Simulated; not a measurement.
## Run report: Ga₄CN₄, single-point calculation (part 3 of 3)

The same run, continued: Ga₄CN₄ (slab, 9 atoms in the cell); DFT, PBE, plane waves, PAW, PAW set soft_1, spin-polarised; cutoff 420 eV, 4×4×1 k-mesh, Gaussian smearing of 0.01 eV, collinear spins. The structure derives from an entry of the Crystallography Open Database. The settings are looser than a standard set-up, so the numbers are not reference values.

Geometry of the input (Å; fractional positions):
```
3.2187  0.0000  0.0000
-1.6093  2.7874  0.0000
0.0000  0.0000  24.0282
N  0.3333  0.6667  0.1665
Ga 0.6667  0.3333  0.1934
N  0.6667  0.3333  0.2756
Ga 0.3333  0.6667  0.3025
N  0.3333  0.6667  0.3877
Ga 0.6667  0.3333  0.4110
N  0.6667  0.3333  0.4977
Ga 0.3333  0.6667  0.5214
C  0.3333  1.0000  0.5986
```

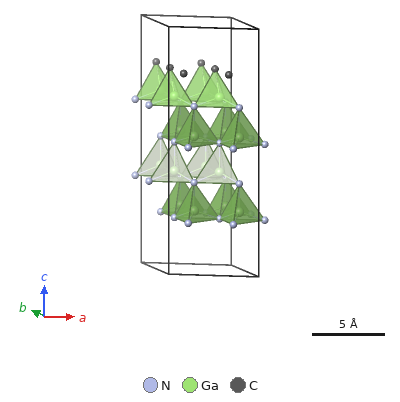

The structure as given in the input (polyhedral view of the 2 × 2 repeat of the cell, with the vacuum cut short, seen slightly off an axis; polyhedra are completed across the faces of the cell).

The program's output, continued
```
SCF iter  33: F=—  HF=-16913.898348 eV  |F-HF|=—  |Δ(HF+E_count)|=   6.35e-8  Δρ=3.51e-6 (↑3.51e-6 ↓3.33e-6)  dr2=2.19e-7  dr2_m=2.03e-9  M=2.125 μB ∫|m|=2.181 μB  β_m=0.73  ethr=5.99e-10  p=0.022 e·Å  D=1.84e-2 V/Å  ΔV_dip=-0.44 eV  dr2_dipole=8.15e-10  V_vac-E_F(+/−)=6.42/6.87 eV  ⟨swp⟩=2.1  Hψ=1310  notcnv=0  defer=84
SCF iter  34: F=-16913.898348 eV  HF=-16913.898348 eV  |F-HF|=3.81e-8  |Δ(HF+E_count)|=   4.06e-8  Δρ=2.36e-6 (↑2.36e-6 ↓1.86e-6)  dr2=6.94e-8  dr2_m=7.74e-10  M=2.125 μB ∫|m|=2.181 μB  ethr=1.32e-10  p=0.022 e·Å  D=1.84e-2 V/Å  ΔV_dip=-0.44 eV  dr2_dipole=8.70e-10  V_vac-E_F(+/−)=6.42/6.87 eV  ⟨swp⟩=15.1  Hψ=5327  notcnv=0
SCF 1 converged in 34 iterations: F = -16913.898348 eV  dr2 = 6.94e-8
  greatest PAW one-centre occupation: 0.996 electrons in one spin orbital (limit 2), on the Ga atom at site 1 (counted from 0), in its partial waves of l = 2
```

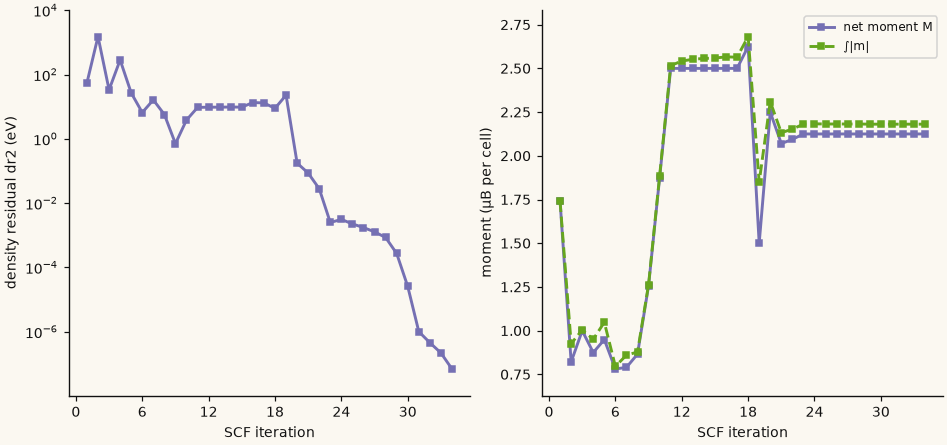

Convergence of the self-consistent field: density residual dr2 and magnetic moment against the SCF iteration. The residual falls unevenly and jumps up by a factor of two or more 6 times on the way down. The net moment goes from 1.7 to 2.1 μB per cell, with excursions between 0.8 and 2.6 on the way.

```
SCF converged after 34 iterations
Magnetization: 2.1250 μB (39.0625 up, 36.9375 down)
Absolute magnetization: 2.1802 μB (∫|ρ↑−ρ↓|, with the PAW one-centre terms)
Spin contamination: 0.0165 ħ² per cell (⟨S²⟩ above its minimum at these occupations)
Per-site moments (μB) at R_I (Å): [(0.4483698459000035, 0.8115896010219841), (0.008794817486736477, 0.8115896010219841), (0.028733111566702392, 0.8115896010219841), (0.0015309063926215113, 0.8115896010219841), (0.017605529087769543, 0.8003501645157093), (0.004266199634448978, 0.8003501645157093), (0.10699069497016211, 0.8015937243132162), (0.0186916591936271, 0.8015937243132162), (0.8339124651622415, 0.8840804744077035)]
Free energy (F): -16913.898348 eV
Harris-Foulkes:  -16913.898348 eV  (|F-HF|=3.81e-8)
Internal energy: -16913.897977 eV  (E = F + TS)
E sigma→0 (E₀):  -16913.898162 eV
Entropy (-TS):   -0.000371 eV (-0.041 meV/atom)
Fermi energy:    1.164604 eV
Dipole field:    D = 0.018353 V/Å  (p = 0.021865 e·Å, saw-weighted, corrected)
Work function:   Φ+ = 6.4233 eV   Φ− = 6.8642 eV
Levels:          The Fermi level and band energies are counted from a zero that moves with the ramp; work functions are not
--- Per-component energies (eV) ---
  E_band       = -691.786144
  E_kinetic    = 1026.344442
  E_local      = -73934.037417  (includes V_loc(G=0)·N_el)
  E_nonlocal   = -192.000091
  E_hartree    = 37362.677596
  E_xc         = -528.173310
  E_vxc        = -570.594618  (∫ρ·V_xc dr)
  E_paw        = -8594.921179  (= ΣΔE_a)
  E_vpaw       = -1747.465164  (= ΣTr[D̂ρ^β])
  E_aug_tail   = 0.002995  (compensation charges beyond the density's cutoff)
  E_efield     = 0.000201  (sawtooth field / dipole correction)
  E_vefield    = 0.650546  (∫n·V_field dr)
  E_ewald      = 27946.208787
  E_smearing   = -0.000371  (= −TS)
  E_closure    = -0.000000  (closes the sum)
  Σ components = -16913.898348   (vs F -16913.898348, Δ=0.00e0)
--- Forces (eV/Å), atoms counted from 1 ---
  atom   1  N      0.01586965     0.00270219     1.60061308
  atom   2  Ga    -0.00403541    -0.00099007    -2.10761379
  atom   3  N     -0.01045405    -0.00165965     1.00330632
  atom   4  Ga    -0.00148025    -0.00162747    -0.22550924
  atom   5  N     -0.00484736    -0.00145618    -0.66752781
  atom   6  Ga    -0.00334088    -0.00593356     0.85736587
  atom   7  N      0.04492330     0.31515938    -1.38481620
  atom   8  Ga     0.03542545    -0.19738475     1.00537470
  atom   9  C     -0.07206601    -0.10881253    -0.08110463
  max |Σ_I F_I| component: 8.83e-5 eV/Å
--- Band table (eV; the first three rows and the last of 20) ---
  k-point 0 ↑: bands = ["-15.4881", "-15.0710", "-14.7895", "-13.7164", "-13.4240", "-13.4238", "-13.2574", "-13.2407", "-13.2349", "-13.1507", "-13.1470", "-13.1114", "-13.1110", "-13.0350", "-12.9754", "-12.8917", "-12.8916", "-12.8890", "-12.4166", "-12.2617", "-12.2616", "-12.0210", "-12.0199", "-11.3844", "-9.2020", "-5.6557", "-3.9002", "-2.1974", "-0.7774", "-0.7541", "-0.4704", "-0.3228", "-0.2711", "-0.0253", "-0.0224", "0.5908", "0.9127", "0.9131", "2.4040", "2.5423", "2.8804", "4.0111", "4.1522", "5.0954", "7.1778", "7.7661", "8.0934", "8.5267"]
  k-point 1 ↑: bands = ["-15.0909", "-14.8238", "-14.5552", "-13.5139", "-13.3538", "-13.3406", "-13.2506", "-13.2049", "-13.1809", "-13.1151", "-13.1004", "-13.0410", "-13.0367", "-12.9756", "-12.9660", "-12.8825", "-12.8578", "-12.5644", "-12.1788", "-12.1774", "-12.0839", "-12.0183", "-11.9052", "-10.9994", "-8.6070", "-5.1465", "-4.2829", "-3.5676", "-3.1642", "-2.7267", "-1.8580", "-1.6439", "-1.1060", "-1.0244", "-0.7065", "0.1729", "0.2384", "0.2776", "1.0625", "2.0421", "4.4808", "5.3097", "5.8340", "6.4989", "7.4087", "7.7572", "8.2317", "8.5614"]
  k-point 2 ↑: bands = ["-14.8420", "-14.6662", "-14.4109", "-13.4187", "-13.3430", "-13.2967", "-13.2566", "-13.1787", "-13.1311", "-13.0620", "-13.0477", "-13.0001", "-12.9917", "-12.9682", "-12.9069", "-12.8372", "-12.3349", "-12.1417", "-12.1216", "-11.9835", "-11.7682", "-11.5164", "-11.1980", "-10.5116", "-8.1620", "-6.3604", "-5.8307", "-5.2944", "-4.6168", "-3.2646", "-2.3627", "-2.2064", "-1.7406", "-1.4288", "-1.3032", "-0.7820", "-0.2906", "-0.0260", "0.8090", "1.6645", "4.6551", "4.8313", "5.3341", "6.2107", "7.1557", "7.5790", "8.0476", "8.4769"]
  k-point 9 ↓: bands = ["-14.8231", "-14.5619", "-14.3854", "-13.3388", "-13.2903", "-13.2287", "-13.1327", "-13.1176", "-13.1055", "-13.0575", "-13.0365", "-13.0078", "-12.9898", "-12.9658", "-12.8916", "-12.8357", "-12.3219", "-12.1266", "-12.1074", "-11.9693", "-11.7442", "-11.4736", "-11.1661", "-10.0735", "-6.6171", "-6.0371", "-5.8945", "-5.5338", "-4.4557", "-2.8406", "-2.3058", "-1.6224", "-1.5513", "-1.3396", "-1.2217", "-0.3603", "0.0822", "1.1631", "2.5277", "3.2343", "4.6915", "5.1172", "5.7272", "6.5934", "6.7996", "7.7169", "7.9176", "8.4596"]
```

Key numbers

| quantity | value |
| --- | --- |
| outcome | converged |
| electrons treated | 76 |
| free energy | −16913.8983 eV |
| Fermi energy | 1.165 eV |
| gap on the k-point mesh | none (metallic) |
| net moment of the cell | 2.13 μB |
| integrated absolute moment | 2.18 μB |
| largest force (length of the vector) | 2.108 eV/Å |
| wall time | 11 s (CPU time 21 s) |
| peak memory | 0.55 GiB |

Notes

Settings noted for this run: scf.occupations.width set to 0.01 (from 0.05); kpoints.mp_grid.grid set to [4, 4, 1] (from [9, 9, 1]); basis.ecutwfc removed. These settings are looser than, or depart from, a standard set-up, so the numbers are not reference values for this system.

Hardware: 2 threads of Intel Xeon 6975P-C (Granite Rapids). The host was shared, and the program was a development build.
